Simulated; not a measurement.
**ZrSe3: optics inputs, tried as typed**

Which of these optics inputs for ZrSe3 end well? Each is run as it stands.

Computed with an electronic-structure code (plane waves, PAW; the settings change from run to run, as each input shows, unless a step's input says otherwise).

7 further runs of the same task are left out: 6 that didn't finish, 1 set aside as unsound or not needed.

## (1) Starting point

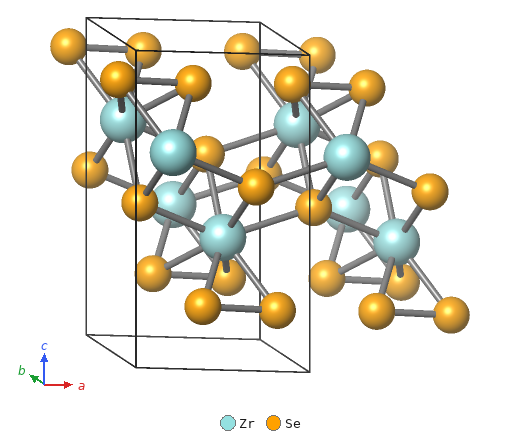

Start, viewed slightly off an axis; zirconium light teal, selenium orange. 2×2×1 cells are drawn.

Coordinates:

```
Zr Se
1.0
     5.45674    0.00000   -0.00482
     0.00000    3.76375    0.00000
    -1.24806    0.00000    9.39733
Zr Se
2 6
Direct
  0.28556 0.25000 0.65630
  0.71444 0.75000 0.34370
  0.76309 0.25000 0.55475
  0.23691 0.75000 0.44525
  0.45641 0.25000 0.17343
  0.54359 0.75000 0.82657
  0.88497 0.25000 0.16776
  0.11503 0.75000 0.83224
```

The cell was relaxed beforehand with r2SCAN+rVV10; those runs aren't shown.

## (2) Try 1

input.yaml reads:

```yaml
crystal:
  lattice:
    - [5.456740334, 0.0, -0.0048202603]
    - [0.0, 3.7637500363, 0.0]
    - [-1.2480608625, 0.0, 9.3973263669]
  atoms:
    - { symbol: Zr, position: [0.2855626284, 0.25, 0.6562981111] }
    - { symbol: Zr, position: [0.7144373716, 0.75, 0.3437018889] }
    - { symbol: Se, position: [0.7630853494, 0.25, 0.5547516668] }
    - { symbol: Se, position: [0.2369146506, 0.75, 0.4452483332] }
    - { symbol: Se, position: [0.4564100323, 0.25, 0.1734311324] }
    - { symbol: Se, position: [0.5435899677, 0.75, 0.8265688676] }
    - { symbol: Se, position: [0.8849707413, 0.25, 0.167758859] }
    - { symbol: Se, position: [0.1150292587, 0.75, 0.832241141] }
kpoints:
  mp_grid: { grid: [4, 6, 2] }
hamiltonian:
  xc: r2scan
scf:
  occupations: { method: fixed }
output:
  optics:
    e_range: [0, 12]
    de: 0.05
    sigma: 0.1
    bands: { spectra_wanted_up_to: 12 }
```

Run with:

```bash
$ dft run input.yaml --threads 4 --pin off --max-ram 5529MiB --backend cpu --events-out ev --progress --plain --runs-dir out
```

The program printed:

```text
Warning: RAYON_NUM_THREADS=4 ignored (pool sized by the plan → 4); use --threads N
Engine: dft, aarch64-unknown-linux-gnu
Pseudopotentials: kind: paw
Pseudopotential: Zr, paw, valence charge 12, recommended cutoff 500 eV (meta_gga), Zr.paw
Pseudopotential: Se, paw, valence charge 16, recommended cutoff 500 eV (meta_gga), Se.paw
Functional definition: r2SCAN
  parameter k0 = 0.174
  parameter k1 = 0.065
  parameter a1 = 4.9479
  exchange = r2scan_x(k0 = k0, k1 = k1, a1 = a1)
  correlation = r2scan_c
Crystal: 8 atoms, lattice volume = 192.978 Å³
Basis set: ecut = 500 eV, 4869 PW (Γ), exchange–correlation on 160×120×288 points (64 copies of the dense FFT grid, shifted against one another)
Bands: 72, of which v1, the nominal top of the filled ones, is band 60 counted from 1 (59 counted from 0)
Symmetry: 4 space group operations
Space group: P21/m (ITA 11), of the structure as read, at distance tolerance 5.8e-5 Å
k-points: 24 of 48
Non-local potential: Zr, projectors of the file, l = 0: 3, l = 1: 2, l = 2: 2, l = 3: 2
Non-local potential: Se, projectors of the file, l = 0: 2, l = 1: 2, l = 2: 3, l = 3: 1
PAW form: soft (Blöchl's): semilocal exchange-correlation on the pseudo side does not see the compensation charge
PAW frozen core: Zr, regenerated for the run's functional (the file was generated under x = pbe(κ = 0.804, μ = 0.2195149727645171), c = pbe(β = 0.06672455060314922))
PAW frozen core: Se, regenerated for the run's functional (the file was generated under x = pbe(κ = 0.804, μ = 0.2195149727645171), c = pbe(β = 0.06672455060314922))
PAW one-centre angular grid: Zr, 590 points (default); XC on 160 Gauss nodes
PAW one-centre angular grid: Se, 590 points (default); XC on 160 Gauss nodes
Initial density: superposition of atomic densities (neutral atoms: chi_scale 0, normalization atom), corrected by the library's trained network
Initial wavefunctions: pseudopotential atomic-orbital guess
Functional: x = r2scan, c = r2scan; τ floored in thin density (d = 2e-4 eV/Å³)
SCF iter   1: F=—  HF=-41268.586008 eV  |F-HF|=—  |Δ(HF+E_count)|=         —  Δρ=9.54e-3  dr2=3.72e-1  dr2_τ=4.95e-2  ethr=1.77e-3  ⟨swp⟩=4.5  Hψ=5092  notcnv=0  defer=200
preconditioner: auto → Resta (q_TF=auto, 2.521 Å⁻¹)  ε∞=4.7  [insulator: Δε(μ)=0.735 eV  Ē_g=9.164 eV  n_scr=56 (ndim 8)  ℏωp=17.7 eV  f_vac=0.062  ε∞_Penn≈4.7]
SCF iter   2: F=—  HF=-41268.653581 eV  |F-HF|=—  |Δ(HF+E_count)|=   6.76e-2  Δρ=3.76e-3  dr2=2.43e-2  dr2_τ=7.86e-3  ethr=3.10e-4  ⟨swp⟩=2.5  Hψ=2521  notcnv=0  defer=237
SCF iter   3: F=—  HF=-41268.660222 eV  |F-HF|=—  |Δ(HF+E_count)|=   6.64e-3  Δρ=1.88e-3  dr2=4.54e-3  dr2_τ=2.09e-4  ethr=2.03e-5  ⟨swp⟩=2.0  Hψ=3099  notcnv=0  defer=240
SCF iter   4: F=—  HF=-41268.662634 eV  |F-HF|=—  |Δ(HF+E_count)|=   2.41e-3  Δρ=4.52e-4  dr2=2.64e-4  dr2_τ=2.18e-5  ethr=3.78e-6  ⟨swp⟩=2.0  Hψ=2187  notcnv=0  defer=240
SCF iter   5: F=—  HF=-41268.662801 eV  |F-HF|=—  |Δ(HF+E_count)|=   1.68e-4  Δρ=1.16e-4  dr2=2.59e-5  dr2_τ=1.00e-6  ethr=2.20e-7  ⟨swp⟩=2.0  Hψ=3050  notcnv=0  defer=238
SCF iter   6: F=—  HF=-41268.662813 eV  |F-HF|=—  |Δ(HF+E_count)|=   1.13e-5  Δρ=3.53e-5  dr2=2.25e-6  dr2_τ=9.51e-8  ethr=2.16e-8  ⟨swp⟩=2.0  Hψ=3003  notcnv=0  defer=117
SCF iter   7: F=—  HF=-41268.662904 eV  |F-HF|=—  |Δ(HF+E_count)|=   9.15e-5  Δρ=1.14e-5  dr2=4.73e-7  dr2_τ=2.03e-8  ethr=1.88e-9  ⟨swp⟩=2.0  Hψ=2893  notcnv=0  defer=117
SCF iter   8: F=—  HF=-41268.662904 eV  |F-HF|=—  |Δ(HF+E_count)|=   7.74e-8  Δρ=4.49e-6  dr2=4.57e-8  dr2_τ=1.58e-9  ethr=3.94e-10  ⟨swp⟩=2.0  Hψ=2523  notcnv=0  defer=117
SCF iter   9: F=—  HF=-41268.662904 eV  |F-HF|=—  |Δ(HF+E_count)|=   2.95e-8  Δρ=9.98e-7  dr2=2.68e-9  dr2_τ=1.38e-10  ethr=3.81e-11  ⟨swp⟩=2.6  Hψ=2796  notcnv=0  defer=117
SCF iter  10: F=—  HF=-41268.662904 eV  |F-HF|=—  |Δ(HF+E_count)|=   1.26e-9  Δρ=3.30e-7  dr2=3.98e-10  dr2_τ=2.82e-11  ethr=2.23e-12  ⟨swp⟩=2.0  Hψ=3003  notcnv=0  defer=117
SCF iter  11: F=—  HF=-41268.662904 eV  |F-HF|=—  |Δ(HF+E_count)|=  1.16e-10  Δρ=1.45e-7  dr2=1.28e-10  dr2_τ=6.90e-12  ethr=1.00e-12  ⟨swp⟩=2.0  Hψ=1966  notcnv=0  defer=117
SCF iter  12: F=-41268.662904 eV  HF=-41268.662904 eV  |F-HF|=0.00e0  |Δ(HF+E_count)|=  2.18e-11  Δρ=3.76e-8  dr2=3.54e-12  dr2_τ=2.07e-13  ethr=1.00e-12  ⟨swp⟩=8.2  Hψ=6695  notcnv=0
SCF 1 converged in 12 iterations: F = -41268.662904 eV  dr2 = 3.54e-12
NSCF: frozen V_eff on 24 k-points
Optics k sum: 0 of 24 k-points
[...]
WARN: the run was ended behind the SCF: a stop after 17 completed k-points of the optical sum inside the mesh's cells. The result of record stands; what else was asked for is given out only as far as it was finished by then, or is formed of that. The run will not end as completed
SCF converged after 12 iterations
Free energy (F): -41268.662904 eV
Harris-Foulkes:  -41268.662904 eV  (|F-HF|=0.00e0)
Internal energy: -41268.662904 eV  (E = F + TS)
E sigma→0 (E₀):  -41268.662904 eV
Fermi energy:    9.084004 eV
--- Per-component energies (eV) ---
  E_band       = -2580.541066
  E_kinetic    = 1378.643104
  E_local      = -16490.584092  (includes V_loc(G=0)·N_el)
  E_nonlocal   = -3415.231539
  E_hartree    = 7935.171734
  E_xc         = -904.583222
  E_vxc        = -1060.203964  (∫ρ·V_xc dr)
  E_paw        = -17490.823141  (= ΣΔE_a)
  E_vpaw       = 1081.013800  (= ΣTr[D̂ρ^β])
  E_aug_tail   = -0.001230  (compensation charges beyond the density's cutoff)
  E_vtau       = 55.479361  (kinetic-family band-sum trace: ∫τ·v_τ [+ j·A + Jᵃ·Aᵃ] dr)
  E_ewald      = -12270.336413
  E_core_change = -10.918105  (= ΣΔE_core)
  E_smearing   = -0.000000  (= −TS)
  E_closure    = -0.000000  (closes the sum)
  Σ components = -41268.662904   (vs F -41268.662904, Δ=0.00e0)
--- Band table (eV; the first three rows and the last of 24) ---
  k-point 0: bands = ["-41.7194", "-41.7184", "-39.4987", "-39.4987", "-39.4012", "-39.4012", "-39.3971", "-39.3971", "-39.3905", "-39.3904", "-39.3606", "-39.3606", "-39.3512", "-39.3512", "-39.1915", "-39.1913", "-39.1873", "-39.1873", "-39.1701", "-39.1701", "-39.1664", "-39.1664", "-38.4236", "-38.4225", "-38.4199", "-38.4197", "-38.4105", "-38.4103", "-38.4080", "-38.4055", "-38.4021", "-38.4016", "-19.1245", "-19.0981", "-19.0202", "-19.0142", "-18.9663", "-18.9500", "-6.2623", "-5.9404", "-4.1511", "-3.1137", "-2.2714", "-2.2541", "3.1425", "3.5142", "4.5002", "4.6396", "4.7932", "5.8784", "6.0326", "6.6430", "7.1211", "8.0171", "8.2976", "8.4202", "8.4472", "8.5467", "9.0170", "9.0840", "10.1748", "10.5489", "12.0459", "12.3044", "12.4297", "12.6069", "12.8749", "12.9130", "12.9157", "13.5574", "14.2107", "14.2958"]
  k-point 1: bands = ["-41.7194", "-41.7184", "-39.4987", "-39.4987", "-39.4012", "-39.4012", "-39.3971", "-39.3971", "-39.3905", "-39.3904", "-39.3606", "-39.3606", "-39.3512", "-39.3512", "-39.1915", "-39.1913", "-39.1873", "-39.1873", "-39.1701", "-39.1701", "-39.1664", "-39.1664", "-38.4236", "-38.4225", "-38.4199", "-38.4197", "-38.4105", "-38.4103", "-38.4080", "-38.4055", "-38.4021", "-38.4016", "-19.1244", "-19.0982", "-19.0202", "-19.0142", "-18.9663", "-18.9500", "-6.1665", "-6.0585", "-4.1192", "-3.1135", "-2.2724", "-2.2531", "3.2543", "3.4384", "3.8055", "4.6533", "5.8201", "5.8566", "6.0344", "6.7579", "7.1911", "7.6286", "8.0766", "8.3675", "8.4553", "8.5372", "8.9879", "8.9943", "10.0464", "10.7055", "12.0521", "12.2862", "12.4444", "12.6115", "12.7569", "12.8789", "12.9219", "13.9076", "14.1539", "14.4010"]
  k-point 2: bands = ["-41.7177", "-41.7169", "-39.4987", "-39.4987", "-39.4012", "-39.4011", "-39.3971", "-39.3970", "-39.3905", "-39.3905", "-39.3606", "-39.3606", "-39.3512", "-39.3512", "-39.1913", "-39.1911", "-39.1872", "-39.1872", "-39.1701", "-39.1700", "-39.1662", "-39.1662", "-38.4236", "-38.4226", "-38.4199", "-38.4197", "-38.4103", "-38.4102", "-38.4078", "-38.4057", "-38.4018", "-38.4014", "-19.1134", "-19.0937", "-19.0562", "-19.0544", "-18.9608", "-18.9467", "-6.1432", "-5.8797", "-4.0709", "-3.1049", "-2.2136", "-2.1985", "3.2883", "3.4725", "4.5980", "4.7401", "4.8568", "5.6084", "5.9377", "6.4981", "6.5516", "7.7583", "7.9982", "8.0420", "8.0966", "8.2376", "8.2745", "8.5936", "10.8094", "11.1269", "12.2312", "12.3402", "12.3564", "12.4917", "12.6415", "12.8141", "13.2450", "13.5319", "14.3870", "14.4406"]
  k-point 23: bands = ["-41.7126", "-41.7126", "-39.4945", "-39.4945", "-39.4045", "-39.4045", "-39.3960", "-39.3960", "-39.3902", "-39.3902", "-39.3616", "-39.3616", "-39.3525", "-39.3525", "-39.1908", "-39.1908", "-39.1867", "-39.1867", "-39.1698", "-39.1698", "-39.1658", "-39.1658", "-38.4235", "-38.4235", "-38.4196", "-38.4196", "-38.4099", "-38.4099", "-38.4068", "-38.4068", "-38.4011", "-38.4011", "-19.1741", "-19.1741", "-19.0734", "-19.0734", "-18.9443", "-18.9443", "-5.4946", "-5.4946", "-3.3153", "-3.3153", "-2.8740", "-2.8740", "3.9965", "3.9965", "5.2703", "5.2703", "5.5477", "5.5477", "6.0397", "6.0397", "6.3166", "6.3166", "7.0561", "7.0561", "7.4413", "7.4413", "7.7302", "7.7302", "10.0747", "10.0747", "11.9876", "11.9876", "12.3055", "12.3055", "12.8371", "12.8371", "13.5418", "13.5418", "14.1827", "14.1827"]
Error: SIGTERM received: cancelled by the caller after 17 completed k-points of the optical sum inside the mesh's cells, in an analysis behind the self-consistent cycle: that cycle's result was reported, and what else the deck asks for behind it is given out only as far as it was finished by then, or is formed of that: a resume of the run directory makes the rest
```

Run time: 3.8 min. Hardware: 4 threads of Arm Neoverse N1, shared host.

The run hit its time limit.

## (3) Try 2

Edit input.yaml of step 2 so:

```diff
@@ -15,5 +15,5 @@
 kpoints:
-  mp_grid: { grid: [4, 6, 2] }
+  mp_grid: { grid: [2, 4, 2] }
 hamiltonian:
-  xc: r2scan
+  xc: pbe
 scf:
@@ -22,5 +22,8 @@
   optics:
-    e_range: [0, 12]
-    de: 0.05
-    sigma: 0.1
-    bands: { spectra_wanted_up_to: 12 }
+    e_range: [0, 6]
+    de: 0.2
+    sigma: 0.05
+    scissors: 2.5
+    scheme: fermi_dirac
+    bands: scf
+    eta: 0.1
```

Run with:

```bash
$ dft run input.yaml --threads 4 --pin off --max-ram 5529MiB --backend cpu --events-out ev --progress --plain --runs-dir out
```

The program printed:

```text
Error: YAML parse error: error: line 29 column 5: unknown field `eta`, expected one of e_range, de, sigma, scheme, scissors, drude_damping, nscf_kmesh, kdotp_interpolation, bands, direct_gap_floor, off_mesh_gap_check, smearing_carriers
  --> <input>:29:5
   |
27 |     scheme: fermi_dirac
28 |     bands: scf
29 |     eta: 0.1
   |     ^ unknown field `eta`, expected one of e_range, de, sigma, scheme, scissors, drude_damping, nscf_kmesh, kdotp_interpolation, bands, direct_gap_floor, off_mesh_gap_check, smearing_carriers
30 | checkpoint: { write: ck, compress: false, write_wavefunctions: false,…
   |
```

It took 0.03 s on 4 threads of Arm Neoverse N1, shared host; peak memory 0.022 GiB.

**Diagnosis.** The program refused the input. Optics has no key eta. Cure: remove it; the width is sigma.

## (4) How the runs ended

| try | settings | ended | fault | time |
| --- | --- | --- | --- | --- |
| 1 | r2SCAN, 4×6×2, gaussian width 0.1 eV, scissors 0 eV | out of time |  | 3.8 min |
| 2 | PBE, 2×4×2, fermi-dirac width 0.05 eV, scissors 2.5 eV | refused | optics has no key eta | 0.03 s |

1 out of time, 1 refused. No run passed without a fault or warning, so no result is quoted.
